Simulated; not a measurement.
## Geometry relaxation of Si₁₈C₁₇ (charge +1) (part 1 of 2)

- system: Si₁₈C₁₇ (defect cell, 35 atoms in the cell, total charge +1)
- method: DFT PBE, scalar-relativistic, plane waves, PAW, spin-polarised

The structure derives from a Materials Project entry. It belongs to a series of runs on one base structure; here: C vacancy (site b), charge +1, atoms relaxed at the host's cell, started again with a moment of 3 μB. Figures and captions count atoms from 1; the log counts them from 0 in places.

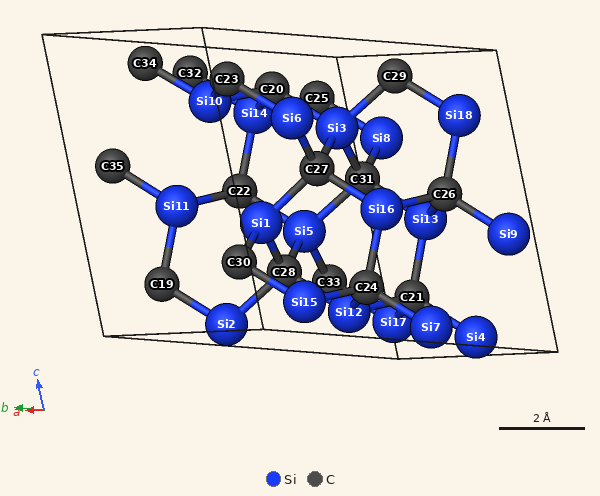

**Figure 1.** The structure as given in the input (ball-and-stick view of the cell of the calculation, seen at an oblique angle; atoms are numbered from 1 in the order of the input). Near neighbours in the crystal (not all of them lie inside the picture): Si has 3 C at 1.88 to 1.89 Å; Si has 4 C at 1.88 to 1.92 Å; C has 4 Si at 1.88 to 1.92 Å.

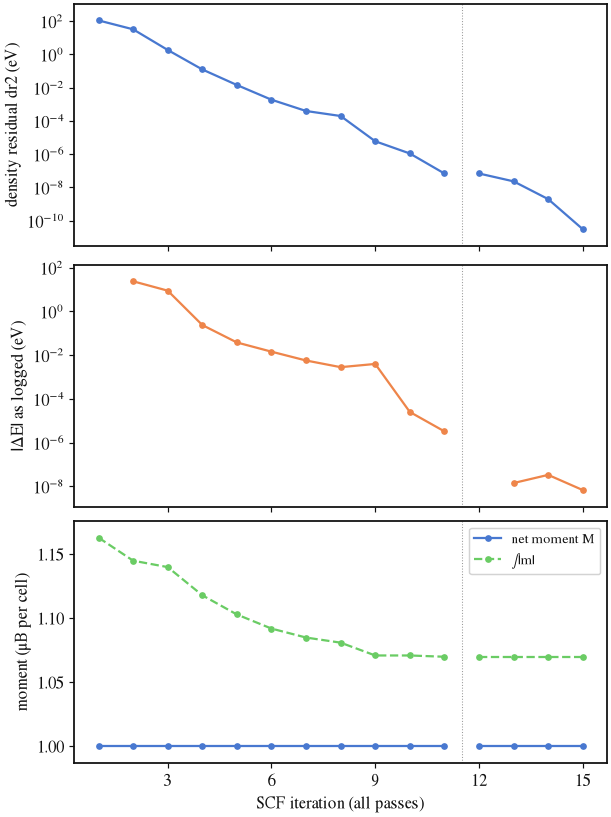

**Figure 2.** Convergence of the self-consistent field: density residual dr2, size of the energy change and magnetic moment against the SCF iteration. The dotted lines part the SCF passes of the relaxation: geometry steps, rejected trials and re-solves on a re-selected basis. The passes take 11 and 4 iterations. The net moment stays at 1.0 μB per cell.

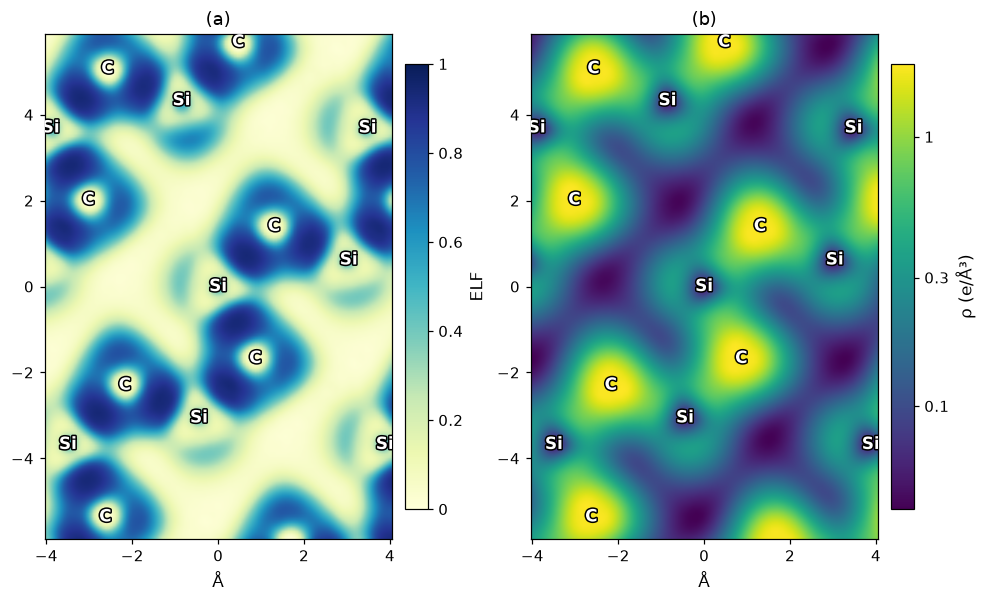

**Figure 3.** (a) electron localisation function; (b) valence charge density (pseudo) on the (011̄) plane of the calculation cell. The section cuts through Si and C sites. Si–C (1.91 Å): ρ at the midpoint is about 0.86 e/Å³; the ELF peaks at about 0.95 between the atoms (a covalent bond). Away from the nuclei the density in this plane falls to 0.04 e/Å³ at its lowest. The fields are those of the smooth PAW valence density.

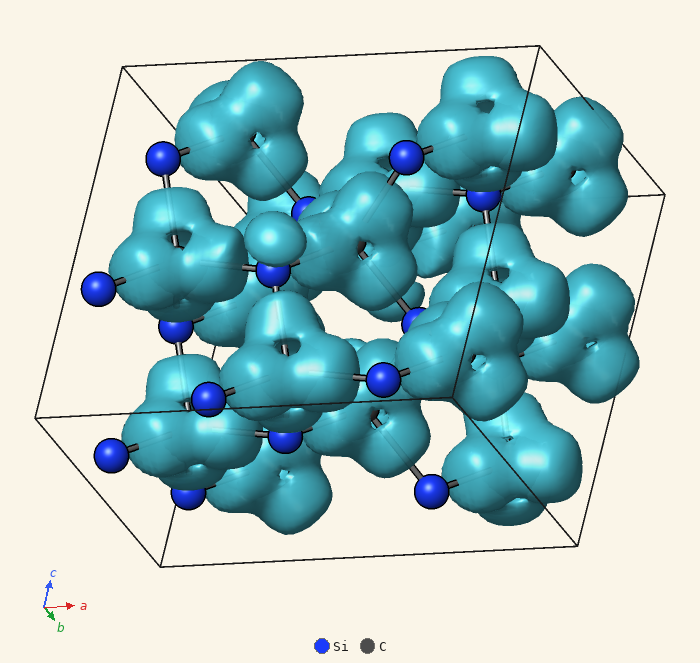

**Figure 4.** Isosurface of the electron localisation function at 0.7 (cyan), seen at an oblique angle. Core shells and regions of very low density are left out. Sticks mark near contacts. The outline is the calculation cell. Profiles from the grid: Si–C (1.88 Å): the ELF peaks at about 0.90 between the atoms (a shared electron pair).

These pictures come from the run below.

Input file
```yaml
crystal:
  lattice:
    - [0.0, 5.3553911397, 5.0742922929]
    - [-4.6379047741, -2.6776955698, 5.0742922929]
    - [4.6379047741, -2.6776955698, 5.0742922929]
  atoms:
    - { symbol: Si, position: [0.3846309371, 0.7185358769, 0.3839965235], spin: 0.75 }
    - { symbol: Si, position: [0.7226829352, 0.7218741725, 0.0541028037] }
    - { symbol: Si, position: [0.388144002, 0.3881970561, 0.7222928186] }
    - { symbol: Si, position: [0.3880373009, 0.0565065996, 0.0540881528] }
    - { symbol: Si, position: [0.7226164131, 0.3880464752, 0.3877751377] }
    - { symbol: Si, position: [0.054403119, 0.7219124645, 0.7223216913] }
    - { symbol: Si, position: [0.0550946531, 0.3888940587, 0.0547792791] }
    - { symbol: Si, position: [0.7222656978, 0.0560608549, 0.7220583995] }
    - { symbol: Si, position: [0.0542670763, 0.0564543298, 0.387780372] }
    - { symbol: Si, position: [0.4432281871, 0.7770318991, 0.7824426957], spin: 0.75 }
    - { symbol: Si, position: [0.7826463822, 0.7768318763, 0.4429150002], spin: 0.75 }
    - { symbol: Si, position: [0.4430119034, 0.4451891473, 0.1110560354] }
    - { symbol: Si, position: [0.4430663633, 0.1161205685, 0.4430535119], spin: 0.75 }
    - { symbol: Si, position: [0.7783759507, 0.4442287766, 0.7781146502] }
    - { symbol: Si, position: [0.1113582461, 0.7768117674, 0.111078756] }
    - { symbol: Si, position: [0.1114472144, 0.4451728588, 0.4426919818] }
    - { symbol: Si, position: [0.7783158276, 0.1121383676, 0.1101570528] }
    - { symbol: Si, position: [0.1104026572, 0.1121975213, 0.7781245671] }
    - { symbol: C, position: [0.8452442164, 0.8484664831, 0.1805107174] }
    - { symbol: C, position: [0.5147027958, 0.5146178903, 0.8449439232] }
    - { symbol: C, position: [0.5146448582, 0.1790322432, 0.1805281705] }
    - { symbol: C, position: [0.8453021467, 0.5144000281, 0.5144264969] }
    - { symbol: C, position: [0.1807272324, 0.848515952, 0.844993037] }
    - { symbol: C, position: [0.1804146332, 0.5142142855, 0.1801177704] }
    - { symbol: C, position: [0.8471212359, 0.1809408234, 0.8468979304] }
    - { symbol: C, position: [0.1806276563, 0.1790696371, 0.514445687] }
    - { symbol: C, position: [0.2364667729, 0.5702562344, 0.5703978221] }
    - { symbol: C, position: [0.5708229784, 0.5700731743, 0.235979225] }
    - { symbol: C, position: [0.2360016275, 0.2368068441, 0.9025864696] }
    - { symbol: C, position: [0.2362119765, 0.9046660099, 0.2359277377] }
    - { symbol: C, position: [0.5695986635, 0.2356003659, 0.5693453641] }
    - { symbol: C, position: [0.9029700615, 0.5698076392, 0.9026132161] }
    - { symbol: C, position: [0.9029086844, 0.2367180602, 0.2356453856] }
    - { symbol: C, position: [0.5696450652, 0.9034587831, 0.9018418129] }
    - { symbol: C, position: [0.9018636846, 0.9033967366, 0.5693448443] }
  host:
    lattice:
      - [3.0919365161, 0.0, 0.0]
      - [-1.545968258, 2.6776955698, 0.0]
      - [0.0, 0.0, 5.0742922929]
    atoms:
      - { symbol: Si, position: [0.3333333333, 0.6666666667, 0.4995817072] }
      - { symbol: Si, position: [0.6666666667, 0.3333333333, 0.9995817072] }
      - { symbol: C, position: [0.3333333333, 0.6666666667, 0.8754182928] }
      - { symbol: C, position: [0.6666666667, 0.3333333333, 0.3754182928] }
total_charge: 1
basis:
  ecutwfc: 420
  xc_grid: 2
kpoints:
  mp_grid: { grid: [2, 2, 2], shift: [0.5, 0.5, 0.5] }
hamiltonian:
  xc: pbe
scf:
  occupations: { method: gaussian, width: 0.01 }
output:
  forces: true
  stress: false
  eigenvalues: true
  populations: true
  charged_corrections:
    defect_position: [0.51402832, 0.84736165, 0.51402832]
    epsilon: [[10.2148, 0.0, 0.0], [0.0, 10.2148, 0.0], [0.0, 0.0, 11.3838]]
  write_density: true
  write_potential: true
  elf: true
  volumetric_format: npy
magnetization:
  spin_polarized: true
relax:
  adjacent_minimum: "off"
  f_tol: 0.025
  max_steps: 45
```

Run as:
```bash
dft run input.yaml --threads 4 --pin off --max-ram 10240MiB --backend cpu --events-out ev --progress --plain --runs-dir out
```

The program's output
```
Engine: dft, aarch64-unknown-linux-gnu
Pseudopotentials: kind: paw
Pseudopotential: Si, paw, valence charge 4, recommended cutoff 420 eV (normal), Si.paw
Pseudopotential: C, paw, valence charge 4, recommended cutoff 420 eV (normal), C.paw
Functional definition: PBE
  parameter kappa = 0.804
  parameter beta = 0.06672455060314922
  exchange = pbe_x(kappa = kappa, mu = beta*pi^2/3)
  correlation = pbe_c(beta = beta)
Crystal: 35 atoms, lattice volume = 378.103 Å³
Basis set: ecut = 420 eV, 7409 PW (Γ), exchange–correlation on 100×100×100 points (8 copies of the dense FFT grid, shifted against one another)
Bands: 106, of which v1, the nominal top of the filled ones, is band 70 counted from 1 (69 counted from 0)
Symmetry: 1 space group operations
Space group: P1 (ITA 1), of the structure as read, at distance tolerance 7.2e-5 Å
Magnetic group: BNS 1.1 (UNI 1), of the structure as read, at distance tolerance 7.2e-5 Å
k-points: 4 of 8 (time reversal used)
Non-local potential: Si, projectors of the file, l = 0: 2, l = 1: 2, l = 2: 2
Non-local potential: C, projectors of the file, l = 0: 2, l = 1: 2, l = 2: 1
PAW form: soft (Blöchl's): semilocal exchange-correlation on the pseudo side does not see the compensation charge
PAW one-centre angular grid: Si, 110 points (default); XC on 64 Gauss nodes
PAW one-centre angular grid: C, 110 points (default); XC on 64 Gauss nodes
Initial density: superposition of atomic densities (chi_scale 0.1, normalization cell)
Starting moments: Σ|m| = 3 μB on 4 of 35 sites
Initial wavefunctions: pseudopotential atomic-orbital guess
Functional: x = pbe(κ = 0.804, μ = 0.2195149727645171), c = pbe(β = 0.06672455060314922)
SCF iter   1: F=—  HF=-15756.672627 eV  |F-HF|=—  |Δ(HF+E_count)|=         —  Δρ=7.56e-2 (↑7.54e-2 ↓7.56e-2)  dr2=1.10e2  dr2_m=1.19e-1  M=1.000 μB ∫|m|=1.163 μB  β_m=0.30  ethr=3.10e-3  ⟨swp⟩=6.0  Hψ=3783  notcnv=0  defer=98
preconditioner: auto → Resta (q_TF=auto, 2.309 Å⁻¹)  ε∞=4.2  [insulator: Δε(μ)=0.159 eV  Ē_g=12.570 eV  σ=0.010 eV  W_gap=1.00  n_scr=86 (ndim 8)  ℏωp=22.5 eV  f_vac=0.000  D(μ)=0.00/eV (n_scr^D=0)  ε∞_Penn≈4.2]
spin=Collinear: Resta preconditioning applied to the charge; magnetization (m = ρ↑ − ρ↓) channel mixes plain (no charge-response kernel on spin).
SCF iter   2: F=—  HF=-15733.030825 eV  |F-HF|=—  |Δ(HF+E_count)|=    2.36e1  Δρ=4.10e-2 (↑4.07e-2 ↓4.10e-2)  dr2=3.21e1  dr2_m=6.00e-2  M=1.000 μB ∫|m|=1.145 μB  β_m=0.30  ethr=3.10e-3  ⟨swp⟩=3.0  Hψ=1660  notcnv=0  defer=224
SCF iter   3: F=—  HF=-15724.228737 eV  |F-HF|=—  |Δ(HF+E_count)|=    8.80e0  Δρ=1.51e-2 (↑1.42e-2 ↓1.51e-2)  dr2=1.84e0  dr2_m=2.99e-2  M=1.000 μB ∫|m|=1.140 μB  β_m=0.30  ethr=3.10e-3  ⟨swp⟩=3.0  Hψ=1657  notcnv=0  defer=224
SCF iter   4: F=—  HF=-15723.993092 eV  |F-HF|=—  |Δ(HF+E_count)|=   2.36e-1  Δρ=4.20e-3 (↑3.62e-3 ↓4.20e-3)  dr2=1.24e-1  dr2_m=1.59e-2  M=1.000 μB ∫|m|=1.118 μB  β_m=0.30  ethr=1.32e-3  ⟨swp⟩=2.0  Hψ=867  notcnv=0  defer=225
SCF iter   5: F=—  HF=-15724.030817 eV  |F-HF|=—  |Δ(HF+E_count)|=   3.77e-2  Δρ=2.07e-3 (↑2.07e-3 ↓1.96e-3)  dr2=1.44e-2  dr2_m=8.87e-3  M=1.000 μB ∫|m|=1.103 μB  β_m=0.30  ethr=8.94e-5  ⟨swp⟩=3.0  Hψ=1246  notcnv=0  defer=225
SCF iter   6: F=—  HF=-15724.045090 eV  |F-HF|=—  |Δ(HF+E_count)|=   1.43e-2  Δρ=1.27e-3 (↑1.21e-3 ↓1.27e-3)  dr2=1.88e-3  dr2_m=4.96e-3  M=1.000 μB ∫|m|=1.092 μB  β_m=0.30  ethr=1.04e-5  ⟨swp⟩=3.0  Hψ=1411  notcnv=0  defer=225
SCF iter   7: F=—  HF=-15724.050744 eV  |F-HF|=—  |Δ(HF+E_count)|=   5.65e-3  Δρ=9.27e-4 (↑9.27e-4 ↓9.21e-4)  dr2=3.94e-4  dr2_m=2.81e-3  M=1.000 μB ∫|m|=1.085 μB  β_m=0.30  ethr=1.35e-6  ⟨swp⟩=2.0  Hψ=1207  notcnv=0  defer=225
Mixer restart at iter 7: flushing history
spin-set hold released at iteration 7 (site moments contracting): the magnetisation degrees of freedom join the quasi-Newton model from the next iteration; the mixer history was flushed
SCF iter   8: F=—  HF=-15724.053540 eV  |F-HF|=—  |Δ(HF+E_count)|=   2.80e-3  Δρ=7.03e-4 (↑7.03e-4 ↓6.93e-4)  dr2=1.97e-4  dr2_m=1.61e-3  M=1.000 μB ∫|m|=1.081 μB  β_m=0.65  ethr=2.83e-7  ⟨swp⟩=2.0  Hψ=1179  notcnv=0  defer=225
SCF iter   9: F=—  HF=-15724.057475 eV  |F-HF|=—  |Δ(HF+E_count)|=   3.93e-3  Δρ=7.27e-5 (↑6.52e-5 ↓7.27e-5)  dr2=5.97e-6  dr2_m=1.54e-5  M=1.000 μB ∫|m|=1.071 μB  β_m=0.72  ethr=1.42e-7  ⟨swp⟩=3.0  Hψ=1695  notcnv=0  defer=225
SCF iter  10: F=—  HF=-15724.057500 eV  |F-HF|=—  |Δ(HF+E_count)|=   2.51e-5  Δρ=2.75e-5 (↑2.75e-5 ↓2.42e-5)  dr2=1.10e-6  dr2_m=2.12e-6  M=1.000 μB ∫|m|=1.071 μB  β_m=0.86  ethr=4.30e-9  ⟨swp⟩=22.6  Hψ=8317  notcnv=0
SCF iter  11: F=-15724.057503 eV  HF=-15724.057503 eV  |F-HF|=6.17e-9  |Δ(HF+E_count)|=   3.25e-6  Δρ=3.35e-6 (↑2.77e-6 ↓3.35e-6)  dr2=6.89e-8  dr2_m=2.06e-8  M=1.000 μB ∫|m|=1.070 μB  ethr=7.92e-10  ⟨swp⟩=10.0  Hψ=5762  notcnv=0
SCF 1 converged in 11 iterations: F = -15724.057503 eV  dr2 = 6.89e-8
  greatest PAW one-centre occupation: 0.648 electrons in one spin orbital (limit 2), on the C atom at site 18 (counted from 0), in its partial waves of l = 0
relax step   1: F+E_penalty+E_count = -15724.05750301 eV  Δ(F+E_penalty+E_count) = +0.000e0 eV  max|allowed force component| = 1.404e-2 eV/Å  Δτ_max = 0.0000 Å  (11 SCF iters, dr2 threshold 1.56e-5 eV, accepted)
Initial density: handed on by an earlier stage of this run
Starting moments: Σ|m| = 3 μB on 4 of 35 sites; this step starts from the density that it was given
Initial wavefunctions: those handed on with the density
iter 1 solved again at ethr=4.96e-11 eV; its pass at ethr=3.10e-3 eV (dr2=6.90e-8 eV) is discarded
SCF iter   1: F=—  HF=-15724.057503 eV  |F-HF|=—  |Δ(HF+E_count)|=         —  Δρ=3.35e-6 (↑2.77e-6 ↓3.35e-6)  dr2=6.89e-8  dr2_m=2.06e-8  M=1.000 μB ∫|m|=1.070 μB  β_m=0.30  ethr=4.96e-11  ⟨swp⟩=1.0  Hψ=2016  notcnv=0
preconditioner: auto → Resta (q_TF=auto, 2.309 Å⁻¹)  ε∞=4.8  [insulator: Δε(μ)=0.077 eV  Ē_g=11.575 eV  σ=0.010 eV  W_gap=1.00  n_scr=86 (ndim 8)  ℏωp=22.5 eV  f_vac=0.000  D(μ)=0.00/eV (n_scr^D=0)  ε∞_Penn≈4.8]
spin=Collinear: Resta preconditioning applied to the charge; magnetization (m = ρ↑ − ρ↓) channel mixes plain (no charge-response kernel on spin).
iter 2 did not close the SCF: its close was put off for a magnetic moment that had not settled (scf_convergence_deferred on its scf_iter line)
SCF iter   2: F=-15724.057503 eV  HF=-15724.057503 eV  |F-HF|=2.15e-8  |Δ(HF+E_count)|=   1.41e-8  Δρ=2.39e-6 (↑2.05e-6 ↓2.39e-6)  dr2=2.32e-8  dr2_m=1.30e-8  M=1.000 μB ∫|m|=1.070 μB  β_m=0.57  ethr=4.96e-11  ⟨swp⟩=7.0  Hψ=3912  notcnv=0
iter 3 did not close the SCF: its close was put off for a magnetic moment that had not settled (scf_convergence_deferred on its scf_iter line)
SCF iter   3: F=-15724.057503 eV  HF=-15724.057503 eV  |F-HF|=4.87e-9  |Δ(HF+E_count)|=   3.33e-8  Δρ=8.18e-7 (↑8.05e-7 ↓8.18e-7)  dr2=1.99e-9  dr2_m=1.90e-9  M=1.000 μB ∫|m|=1.070 μB  β_m=0.78  ethr=1.67e-11  ⟨swp⟩=5.4  Hψ=4146  notcnv=0
SCF iter   4: F=-15724.057503 eV  HF=-15724.057503 eV  |F-HF|=4.18e-11  |Δ(HF+E_count)|=   6.74e-9  Δρ=9.21e-8 (↑9.21e-8 ↓8.51e-8)  dr2=3.09e-11  dr2_m=2.12e-11  M=1.000 μB ∫|m|=1.070 μB  ethr=1.43e-12  ⟨swp⟩=5.0  Hψ=4008  notcnv=0
SCF 2 converged in 4 iterations: F = -15724.057503 eV  dr2 = 3.09e-11
relax step   2: F+E_penalty+E_count = -15724.05750306 eV  Δ(F+E_penalty+E_count) = -4.786e-8 eV  max|allowed force component| = 1.405e-2 eV/Å  Δτ_max = 0.0000 Å  (4 SCF iters, accepted)
SCF converged after 4 iterations
Magnetization: 1.0000 μB (70.0000 up, 69.0000 down)
Absolute magnetization: 1.0727 μB (∫|ρ↑−ρ↓|, with the PAW one-centre terms)
Spin contamination: 0.0038 ħ² per cell (⟨S²⟩ above its minimum at these occupations)
Per-site moments (μB) at R_I (Å): [(0.041779263259420524, 0.7739413764472144), (0.0014790501492598902, 0.7776199964640879), (0.0014479178597273888, 0.7775887447736358), (0.0014733071364066144, 0.7776055295881773), (0.0014451172533870734, 0.7774577958337668), (0.0014560276334995895, 0.77759471726081), (0.0008449535519507505, 0.7797376958232788), (0.0030842956180217236, 0.779763498090732), (0.00145262917829533, 0.7774791745164631), (0.03823589963819963, 0.7759444525738672), (0.03783331682945948, 0.7759998967063964), (0.009487784262182906, 0.7776017098582949), (0.037657712431110796, 0.7761057056736406), (0.0012010649270033742, 0.7793374334459064), (0.009509426195940179, 0.777605189020295), (0.009433111697776508, 0.7775111036737968), (0.00120374192902458, 0.7792835095848586), (0.0011996897161608302, 0.7793152743802858), (0.0024060886701648704, 0.7759998967063964), (0.0023707591224082767, 0.7759444525738672), (0.002437767456625044, 0.7764036069849221), (0.0023788230823987237, 0.776048983363804), (0.002388185173044523, 0.7762041481510972), (-0.0009640627375404917, 0.7775111036737968), (3.9781007225634314e-5, 0.7792835095848586), (0.0024124077033283115, 0.7761057056736406), (0.008653309054889605, 0.7742700754003797), (0.008855198693016125, 0.7740204239969273), (0.00018189659969566354, 0.7775887447736358), (0.008904658489062389, 0.7739413764472144), (0.004947165825289868, 0.7794369565954339), (0.00018382988165894598, 0.77759471726081), (0.00017542535523587768, 0.7774577958337668), (0.005181958021235211, 0.7793129699620548), (0.004985513739721498, 0.7792599275266892)]
Free energy (F): -15724.057503 eV
Harris-Foulkes:  -15724.057503 eV  (|F-HF|=4.18e-11)
Internal energy: -15724.057503 eV  (E = F + TS)
E sigma→0 (E₀):  -15724.057503 eV
Fermi energy:    10.671068 eV
--- Per-component energies (eV) ---
  E_band       = 450.011425
  E_kinetic    = 2311.552986
  E_local      = -1963.845963  (includes V_loc(G=0)·N_el)
  E_nonlocal   = 899.686150
  E_hartree    = 620.928103
  E_xc         = -1831.367979
  E_vxc        = -1883.446527  (∫ρ·V_xc dr)
  E_paw        = -10914.983874  (= ΣΔE_a)
  E_vpaw       = -155.791634  (= ΣTr[D̂ρ^β])
  E_aug_tail   = 0.000218  (compensation charges beyond the density's cutoff)
  E_ewald      = -4846.027145
  E_smearing   = -0.000000  (= −TS)
  E_closure    = -0.000000  (closes the sum)
  E_deformation_potential = 17.479233  (in the stress; not in F)
  Σ components = -15724.057503   (vs F -15724.057503, Δ=0.00e0)
```

Time and hardware: the PBE relaxation behind this (35 atoms in its input) took 39 s of wall time on 4 threads of Arm Neoverse V1, with a peak memory of 1.1 GiB. The machine was shared, so the time is rough. The program was a development build.
